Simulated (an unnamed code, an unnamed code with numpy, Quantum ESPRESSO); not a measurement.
# LiF: band edges in two programs, part 4 of 4

Aim: do two plane-wave programs agree on the gap, masses and deformation potentials of LiF?

Quantum ESPRESSO 7.5 and the unnamed code; DFT LDA, scalar-relativistic, plane waves, PseudoDojo stringent norm-conserving pseudopotentials (the session's first sound run).

So far, hole density-of-states mass at 300 K (m_e): step 5 (transport from the interpolated bands, Quantum ESPRESSO) 3.79.

**8. Modes, infrared intensities and the static constant, Quantum ESPRESSO**

The dynamical matrix is diagonalised with the sum rule, and the modes' dipoles give the ionic part of the static constant.

File dynmat.in:

```
&INPUT
  fildyn = 'g.dyn'
  asr    = 'simple'
  fileig = 'dynmat.eig'
  lperm  = .true.
/
```

The run is started by

```bash
$ dynmat.x -in dynmat.in > dynmat.out
```

Numbers of over 12 decimals in the logs are rounded to 6 here.

The program printed:

```text
[banner, memory and clock lines left out]
Program DYNMAT v.7.5

     Reading Dynamical Matrix from file g.dyn
     ...Force constants read
     ...epsilon and Z* read
     A direction for q was not specified:TO-LO splitting will be absent

     Polarizability (A^3 units)
     multiply by 0.762318 for Clausius-Mossotti correction
         2.733163   -0.000000    0.000000
        -0.000000    2.733163    0.000000
         0.000000    0.000000    2.781809

     IR activities are in (D/A)^2/amu units

# mode   [cm-1]    [THz]      IR
    1      0.00    0.0000    0.0000
    2      0.00    0.0000    0.0000
    3      0.00    0.0000    0.0000
    4    152.89    4.5834    0.0000
    5    152.89    4.5834    0.0000
    6    361.42   10.8351    0.0000
    7    431.56   12.9379    8.9171
    8    499.19   14.9654    0.0000
    9    499.19   14.9654    0.0000
   10    499.28   14.9679    8.5241
   11    499.28   14.9679    8.5241
   12    555.51   16.6536    0.0000

Electronic dielectric permittivity tensor (relative, adimensional)
         1.929848   -0.000000    0.000000
        -0.000000    1.929848    0.000000
         0.000000    0.000000    1.946398

 ... with zone-center polar mode contributions
         3.904355   -0.000000    0.000000
        -0.000000    3.904355   -0.000000
         0.000000   -0.000000    4.710970

37 [cm-1]
 ( -0.000000   0.000000     0.000000   0.000000     0.664180   0.000000   )
 (  0.000000   0.000000    -0.000000   0.000000     0.664180   0.000000   )
 (  0.000000   0.000000    -0.000000   0.000000    -0.242621   0.000000   )
 ( -0.000000   0.000000     0.000000   0.000000    -0.242621   0.000000   )
     freq (    8) =      14.965364 [THz] =     499.190823 [cm-1]
 (  0.064189   0.000000     0.666905   0.000000    -0.000000   0.000000   )
 ( -0.064189   0.000000    -0.666905   0.000000     0.000000   0.000000   )
 (  0.021661   0.000000     0.225052   0.000000     0.000000   0.000000   )
 ( -0.021661   0.000000    -0.225052   0.000000     0.000000   0.000000   )
     freq (    9) =      14.965364 [THz] =     499.190823 [cm-1]
 (  0.666905   0.000000    -0.064189   0.000000    -0.000000   0.000000   )
 ( -0.666905   0.000000     0.064189   0.000000     0.000000   0.000000   )
 (  0.225052   0.000000    -0.021661   0.000000    -0.000000   0.000000   )
 ( -0.225052   0.000000     0.021661   0.000000     0.000000   0.000000   )
     freq (   10) =      14.967916 [THz] =     499.275920 [cm-1]
 (  0.166137   0.000000     0.643066   0.000000    -0.000000   0.000000   )
 (  0.166137   0.000000     0.643066   0.000000     0.000000   0.000000   )
 ( -0.060689   0.000000    -0.234908   0.000000     0.000000   0.000000   )
 ( -0.060689   0.000000    -0.234908   0.000000     0.000000   0.000000   )
     freq (   11) =      14.967916 [THz] =     499.275920 [cm-1]
 (  0.643066   0.000000    -0.166137   0.000000    -0.000000   0.000000   )
 (  0.643066   0.000000    -0.166137   0.000000     0.000000   0.000000   )
 ( -0.234908   0.000000     0.060689   0.000000    -0.000000   0.000000   )
 ( -0.234908   0.000000     0.060689   0.000000     0.000000   0.000000   )
     freq (   12) =      16.653645 [THz] =     555.505803 [cm-1]
 (  0.000000   0.000000     0.000000   0.000000     0.706947   0.000000   )
 (  0.000000   0.000000     0.000000   0.000000    -0.706947   0.000000   )
 (  0.000000   0.000000     0.000000   0.000000     0.015011   0.000000   )
 ( -0.000000   0.000000    -0.000000   0.000000    -0.015011   0.000000   )
 **************************************************************************
```

Unit eigenvectors of the mass-weighted matrix after the sum rule; no LO-TO term. The modes at Γ (shares of kinetic energy by element, %):

```csv
mode,frequency (cm⁻¹),symmetry,Li %,F %
1,0.0,E_1 I+R,27,73
2,0.0,E_1 I+R,27,73
3,0.0,A_1 I+R,27,73
4,152.9,E_2 R,24,76
5,152.9,E_2 R,24,76
6,361.4,B_1,0,100
7,431.6,A_1 I+R,73,27
8,499.2,E_2 R,76,24
9,499.2,E_2 R,76,24
10,499.3,E_1 I+R,73,27
11,499.3,E_1 I+R,73,27
12,555.5,B_1,100,0
```

Each mode apart, no LO-TO term. Infrared lines, with heights relative to the strongest:

```csv
position (cm⁻¹),lines merged,label,"IR intensity, relative"
153,2,E_2 R,0.0
361,1,B_1,0.0
432,1,A_1 I+R,52
499,2,E_2 R,0.0
499,2,E_1 I+R,100
556,1,B_1,0.0
```

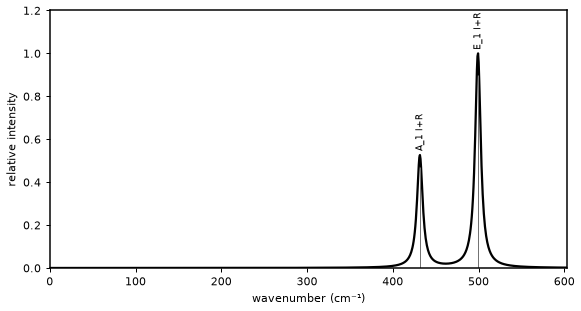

The infrared spectrum, broadened with Lorentzians of width 8 cm⁻¹; bars mark the lines.

ε₀ (ions relaxed, fixed cell):

```
3.90 0.00 0.00
0.00 3.90 0.00
0.00 0.00 4.71
```

**9. Bands over the whole zone, the unnamed code**

This step: DFT LDA, scalar-relativistic, plane waves, PAW (unnamed code).

File input.yaml:

```yaml
crystal:
  lattice:
    - [3.0289266392, -3.0e-10, 0.0]
    - [-1.5144633194, 2.6231274159, 0.0]
    - [0.0, 0.0, 4.648956486]
  atoms:
    - { symbol: Li, position: [0.3333333333, 0.6666666667, 0.384222858] }
    - { symbol: Li, position: [0.6666666667, 0.3333333333, 0.884222858] }
    - { symbol: F, position: [0.3333333333, 0.6666666667, 0.990775142] }
    - { symbol: F, position: [0.6666666667, 0.3333333333, 0.490775142] }
kpoints:
  mp_grid: { grid: [9, 9, 4] }
  band_path:
    path:
      - [[0.0, 0.0, 0.0], [0.5, 0.0, 0.0], [0.33333333, 0.33333333, 0.0], [0.0, 0.0, 0.0], [0.0, 0.0, 0.5], [0.5, 0.0, 0.5], [0.33333333, 0.33333333, 0.5], [0.0, 0.0, 0.5]]
      - [[0.5, 0.0, 0.5], [0.5, 0.0, 0.0]]
      - [[0.33333333, 0.33333333, 0.5], [0.33333333, 0.33333333, 0.0]]
    npoints: 8
hamiltonian:
  xc: lda
scf:
  occupations: { method: gaussian, width: 0.01 }
  n_extra_bands: 10
output:
  eigenvalues: true
  boltztrap: { nscf_kmesh: [24, 24, 12] }
checkpoint:
  read: start.run
  write: ck
  compress: false
  write_wavefunctions: false
  write_every: 100000
```

The run is started by

```bash
$ dft run input.yaml --threads 4 --pin off --max-ram 9216MiB --backend cpu --events-out ev --progress --plain --runs-dir out
```

The program printed:

```text
scf.n_extra_bands = 10 over 10 filled bands (N_el = 20.0): the run solves 20 bands
Engine: dft, aarch64-unknown-linux-gnu
Pseudopotentials: kind: paw
Pseudopotential: Li, paw, valence charge 3, recommended cutoff 420 eV (normal), Li.paw
Pseudopotential: F, paw, valence charge 7, recommended cutoff 420 eV (normal), F.paw
Functional definition: SPW92
  exchange = slater_x
  correlation = pw_c
Crystal: 4 atoms, lattice volume = 36.937 Å³
[...]
--- Band table (eV; the first three rows and the last of 36) ---
  k-point 0: bands = [... 6 lower, -1.3298, -0.9356, -0.9356, -0.6920, 7.1545, 11.5764, 15.0391, 17.7331, ... 6 higher]
  k-point 1: bands = [... 6 lower, -1.2726, -1.1003, -0.9939, -0.9939, 7.6460, 10.5648, 15.8937, 17.7569, ... 6 higher]
  k-point 2: bands = [... 6 lower, -1.1335, -1.1335, -1.1335, -1.1335, 8.9250, 8.9250, 17.2605, 17.2605, ... 6 higher]
  k-point 35: bands = [... 6 lower, -2.2307, -2.2307, -1.1123, -1.1123, 11.7589, 11.7589, 12.8087, 12.8087, ... 6 higher]
[key lines of the parts left out:]
SCF converged after 2 iterations
Free energy (F): -1997.209096 eV
Fermi energy:    3.231251 eV
```

Wall time 5.5 s (4 threads); peak memory 0.38 GiB.

Numbers from this step:

```
free energy                         : -1997.2091 eV
energy per atom                     : -499.3023 eV
gap on the ground-state mesh        : 7.846 eV
direct gap on the ground-state mesh : 7.846 eV
```

Electronic bands along the path, in eV, zero at the Fermi level of the run; v1 is the highest filled band, c1 the lowest empty one:

```csv
point,v4,v3,v2,v1,c1,c2
Γ,-4.56,-4.17,-4.17,-3.92,3.92,8.35
M,-5.17,-5.16,-4.57,-4.41,7.22,8.34
K,-5.29,-5.10,-4.64,-4.64,8.05,9.37
Γ,-4.56,-4.17,-4.17,-3.92,3.92,8.35
A,-4.37,-4.37,-4.37,-4.37,5.69,5.69
L,-4.81,-4.81,-4.57,-4.57,7.16,7.16
H,-5.46,-5.46,-4.34,-4.34,8.53,8.53
A,-4.37,-4.37,-4.37,-4.37,5.69,5.69
jump to L,-4.81,-4.81,-4.57,-4.57,7.16,7.16
M,-5.17,-5.16,-4.57,-4.41,7.22,8.34
jump to H,-5.46,-5.46,-4.34,-4.34,8.53,8.53
K,-5.29,-5.10,-4.64,-4.64,8.05,9.37
```

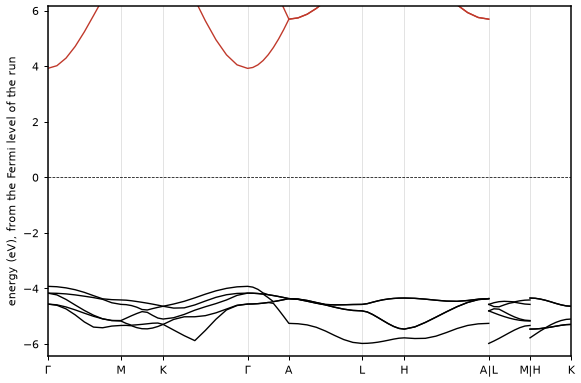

Electronic bands along the path; lines of filled and empty bands in two colours.

The path shows a direct gap of 7.85 eV (valence top at Γ, conduction bottom at Γ).

**10. Effective masses, the unnamed code**

input.yaml, the sections that differ from step 9:

```yaml
kpoints:
  mp_grid: { grid: [9, 9, 4] }
output:
  eigenvalues: true
  eigenstates:
    kpoints:
      - [0.0, 0.0, 0.0]
      - [0.003856549, -0.001928275, 0.0]
      - [0.0, 0.00333987, 0.0]
      - [0.0, 0.0, 0.005919235]
      - [0.002726992, 0.000998148, 0.0]
      - [0.002726992, -0.00372514, 0.0]
      - [0.002726992, -0.001363496, 0.004185531]
      - [0.002726992, -0.001363496, -0.004185531]
      [... 98 more points cut here ...]
# crystal, hamiltonian, scf, checkpoint: as in step 9
```

The program printed:

```text
[...]
Crystal: 4 atoms, lattice volume = 36.937 Å³
Basis set: ecut = 420 eV, 711 PW (Γ)
Bands: 20, of which v1, the nominal top of the filled ones, is band 10 counted from 1 (9 counted from 0)
Symmetry: 12 space group operations
[...]
k-points: 36 of 324 (time reversal used)
[...]
--- Band table (eV; the first three rows and the last of 36) ---
  k-point 0: bands = [... 6 lower, -1.3298, -0.9356, -0.9356, -0.6920, 7.1545, 11.5764, 15.0391, 17.7331, ... 6 higher]
  k-point 1: bands = [... 6 lower, -1.2726, -1.1003, -0.9939, -0.9939, 7.6460, 10.5648, 15.8937, 17.7569, ... 6 higher]
  k-point 2: bands = [... 6 lower, -1.1335, -1.1335, -1.1335, -1.1335, 8.9250, 8.9250, 17.2605, 17.2605, ... 6 higher]
  k-point 35: bands = [... 6 lower, -2.2307, -2.2307, -1.1123, -1.1123, 11.7589, 11.7589, 12.8087, 12.8087, ... 6 higher]
[key lines of the parts left out:]
SCF converged after 2 iterations
Free energy (F): -1997.209096 eV
Fermi energy:    3.231251 eV
```

Wall time 1.9 s (4 threads); peak memory 0.3 GiB.

This step gave:

```yaml
gap: 7.846 eV
least_direct_gap_at_the_extrema: 7.846 eV
```

Principal masses from central differences at 0.008 and 0.03 1/Å; none where several bands meet, where no mass tensor could be fitted or where the gap at the point is too small for a parabola. Band extrema:

```csv
band,point,k1,k2,k3,valleys in the zone,degeneracy,E - E_VBM (eV),direct gap there (eV),m1 (m_e),m2 (m_e),m3 (m_e),DOS mass of one valley (m_e),conductivity mass (m_e),non-parabolicity (1/eV)
conduction,Γ,0,0,0,1,1,7.846,7.846,0.848,0.883,0.883,0.871,0.871,-
valence,Γ,0,0,0,1,1,0,7.846,0.993,6.22,6.29,3.39,2.26,-
```

Cartesian directions of the cell. Directional masses, by row:

```csv
band,point,branch from the edge,offset from the edge (eV),m along 100 (m_e),m along 010 (m_e),m along 001 (m_e),m along 110 (m_e),m along 101 (m_e),m along 011 (m_e),m along 111 (m_e)
conduction,Γ,1,0,0.883,0.882,0.848,0.883,0.865,0.865,0.871
valence,Γ,1,0,6.16,6.27,0.991,6.22,1.72,1.72,2.27
```

The refined gap is 7.846 eV, within a few meV of the value on the ground-state mesh.

**11. Transport from the interpolated bands, the unnamed code**

This step: DFT LDA, scalar-relativistic, plane waves, PAW (unnamed code with numpy post-processing).

Numbers from this step:

```
hole density-of-states mass at 300 K     : 3.76 m_e, all valleys
electron density-of-states mass at 300 K : 0.885 m_e, all valleys; rough where light
gap used                                 : 7.846 eV
```

Mean of the diagonal. Table of Seebeck coefficient by n-type doping:

```csv
n-type doping (cm^-3),300 K (μV/K),600 K (μV/K),900 K (μV/K)
1.0e17,-675,-764,-818
1.0e18,-477,-566,-619
3.0e18,-383,-472,-525
1.0e19,-282,-369,-422
3.0e19,-194,-277,-328
1.0e20,-111,-182,-230
3.0e20,-57.6,-108,-148
1.0e21,-28,-55,-80
```

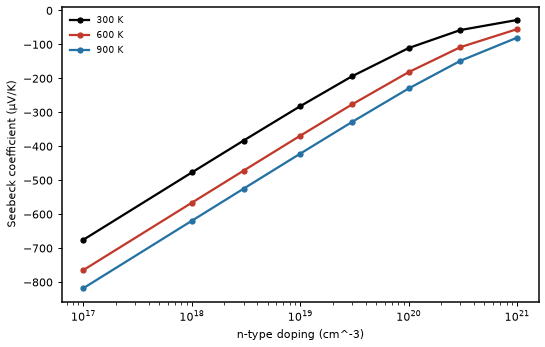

Seebeck coefficient, plotted against n-type doping.

Mean of the diagonal. Table of Seebeck coefficient by p-type doping:

```csv
p-type doping (cm^-3),300 K (μV/K),600 K (μV/K),900 K (μV/K)
1.0e17,863,980,1073
1.0e18,664,781,874
3.0e18,570,687,780
1.0e19,466,583,676
3.0e19,373,489,582
1.0e20,272,387,479
3.0e20,188,297,387
1.0e21,111,209,292
```

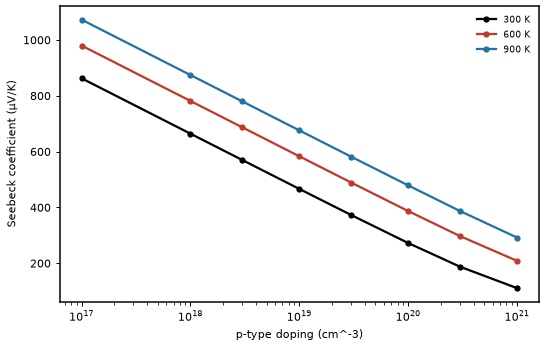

Seebeck coefficient against p-type doping.

Settings: bands on 24×24×12 points, 2650 star functions (5 a point), sums on 132×132×72; no shift of the gap.

The thermal density-of-states mass of electrons, 0.89 mₑ, agrees with 0.87 mₑ from the curvature and the valley count.

**12. Deformation potentials, the unnamed code**

Numbers from this step:

* modulus for uniform scaling (Voigt): 65.8 GPa
* conduction volume potential: -3.299 eV, from the deepest semicore band
* valence volume potential: 2.26 eV, from the deepest semicore band
* longitudinal constants: 95.6, 95.6, 66.5 GPa, along x, y and z of the run's Cartesian frame, ions relaxed
* effective acoustic potentials: 3.43, 2.73 eV, electrons and holes, as the scattering model takes them: the volume part, with a shear part where a uniaxial potential or b and d were obtained; below cubic symmetry the r.m.s. over the strain directions that were run, each counted once
* bulk modulus: 62.5 GPa
* volume deformation potential of the gap: -5.56 eV, dE_gap/dlnV
* pressure coefficient of the gap: 69 meV/GPa

Central differences at +-0.005; hydro per unit volume strain; mean over a degenerate set; potential at the nuclei: smooth potential under a Gaussian of 0.2 Å, mean over atoms; neither reference gives absolute potentials. Deformation, by row:

```csv
strain,band,point,kx (Å⁻¹),ky (Å⁻¹),kz (Å⁻¹),"dE/d(strain), from the electrostatic potential at the nuclei (eV)",the same from the deepest semicore band (eV),lowest branch less the mean (eV),highest branch less the mean (eV)
hydro,conduction,Γ,0,0,0,-4.499,-3.299,-,-
hydro,valence,Γ,0,0,0,1.06,2.26,-,-
xx,conduction,Γ,0,0,0,-4.407,-3.076,-,-
xx,valence,Γ,0,0,0,2.446,3.778,-,-
zz,conduction,Γ,0,0,0,-4.68,-3.753,-,-
zz,valence,Γ,0,0,0,-1.745,-0.818,-,-
```

One per cent more volume, by uniform scaling, moves the gap of 7.85 eV by -56 meV.

**13. Zone-centre phonons and dielectric response, the unnamed code**

Phonons follow from the second derivative of the energy, found here by linear response.

This step: DFT LDA, scalar-relativistic, plane waves, PAW (unnamed code).

input.yaml, the sections that differ from step 10:

```yaml
scf:
  occupations: { method: fixed }
output:
  eigenvalues: true
phonons:
  method: dfpt
  dielectric: true
  rigid_motions: translations
# crystal, kpoints, hamiltonian: as in step 10
# checkpoint: removed
```

The program printed:

```text
[...]
Crystal: 4 atoms, lattice volume = 36.937 Å³
Basis set: ecut = 420 eV, 711 PW (Γ), exchange–correlation on 48×48×64 points (8 copies of the dense FFT grid, shifted against one another)
Bands: 14, of which v1, the nominal top of the filled ones, is band 10 counted from 1 (9 counted from 0)
Symmetry: 12 space group operations
k-points: 95 of 324 (irreducible under 2 space group operations, time reversal used)
[...]
optical modes at Γ + LO–TO along q̂ = [1.0000, 0.0000, 0.0000]:
      ω (cm⁻¹)  modes    IR ((D/Å)²/amu)
[...]
optical modes at Γ + LO–TO along q̂ = [0.0000, 1.0000, 0.0000]:
      ω (cm⁻¹)  modes    IR ((D/Å)²/amu)
[...]
optical modes at Γ + LO–TO along q̂ = [0.0000, 0.0000, 1.0000]:
      ω (cm⁻¹)  modes    IR ((D/Å)²/amu)
[...]
500.32      2            17.0066
        500.39      2             0.0000
        555.80      1             0.0000
        671.08      1             8.9022
[key lines of the parts left out:]
SCF converged after 7 iterations
Free energy (F): -1997.209097 eV
Fermi energy:    -0.691950 eV
```

Wall time 9.4 s (4 threads); peak memory 0.47 GiB.

This step gave:

- VBM k: 0, 0, 0
- CBM k: 0, 0, 0
- point group: 6mm

ε∞:

```
1.94 0.00 0.00
0.00 1.94 0.00
0.00 0.00 1.95
```

ε₀ (ions relaxed, fixed cell):

```
3.90 0.00 0.00
0.00 3.90 0.00
0.00 0.00 4.70
```

Born charge (rows field, columns displacement) (e), principal values of the symmetric part by kind of site:

```csv
atom,atoms with these values,low,middle,high,mean
Li1,2,0.9679,0.9679,0.9903,0.9754
F3,2,-0.9903,-0.9679,-0.9679,-0.9754
```

In full for Li1:

```
0.9679 0.0000 0.0000
0.0000 0.9679 0.0000
0.0000 0.0000 0.9903
```

The ions raise the dielectric constant from 1.94 to 4.17, as means over the axes. At Γ itself the modes leave out the LO-TO term; with it the longitudinal polar modes lie above their transverse partners.

**14. Summary of results**

```yaml
gap: 7.87 (Quantum ESPRESSO), 7.85 (unnamed code) eV
electron_conductivity_mass: 0.875 (Quantum ESPRESSO), 0.871 (unnamed code) mₑ
seebeck_n_type_1e19_cm_minus3_300_k: -282 (Quantum ESPRESSO), -282 (unnamed code) µV/K
seebeck_p_type_1e19_cm_minus3_300_k: 467 (Quantum ESPRESSO), 466 (unnamed code) µV/K
volume_deformation_potential_of_the_gap: -5.60 (Quantum ESPRESSO), -5.56 (unnamed code) eV
pressure_coefficient_of_the_gap: 71.1 (Quantum ESPRESSO), 69 (unnamed code) meV/GPa
bulk_modulus: 62.6 (Quantum ESPRESSO), 62.5 (unnamed code) GPa
eps_infinity: 1.94 (Quantum ESPRESSO), 1.94 (unnamed code)
static_dielectric_constant: 4.17 (Quantum ESPRESSO), 4.17 (unnamed code)
```

In words: The gaps differ by 27 meV. Among the quantities of the table that exceed 0.2 in their units, and the masses, the largest relative difference is in the pressure coefficient of the gap (3.0 %), and the median over these 9 is 0.2 %. The programs use different potentials, which explains part of the differences. Potentials of a single edge depend on each program's reference level, so only differences of edges are ranked here. The runs shown took CPU time: 63 s in the unnamed code, on shared hosts. The structure was relaxed in Quantum ESPRESSO beforehand. The strained runs behind the potentials are not shown. Semilocal functionals usually give gaps that are too small, and light masses that are too light along with them. Heavy hole masses rest on level differences of a few meV, which the changing plane-wave count disturbs at this cutoff; they can be off by a quarter. Below cubic symmetry pressure strains the axes unequally, so the pressure coefficient is built from the potentials along the axes and differs from −a/B.

[Launcher and loader lines and one remark on files are left out of these logs.]

[Logs are printed without paths, hosts, clocks, repeated set-up lines and the standing remarks that a program may print on its own settings, such as how far it seeks lower states.]

[Hosts, paths, dates, database ids (printed as entryN), source tags and the programs' standing remarks are cut or masked in the printed files.]
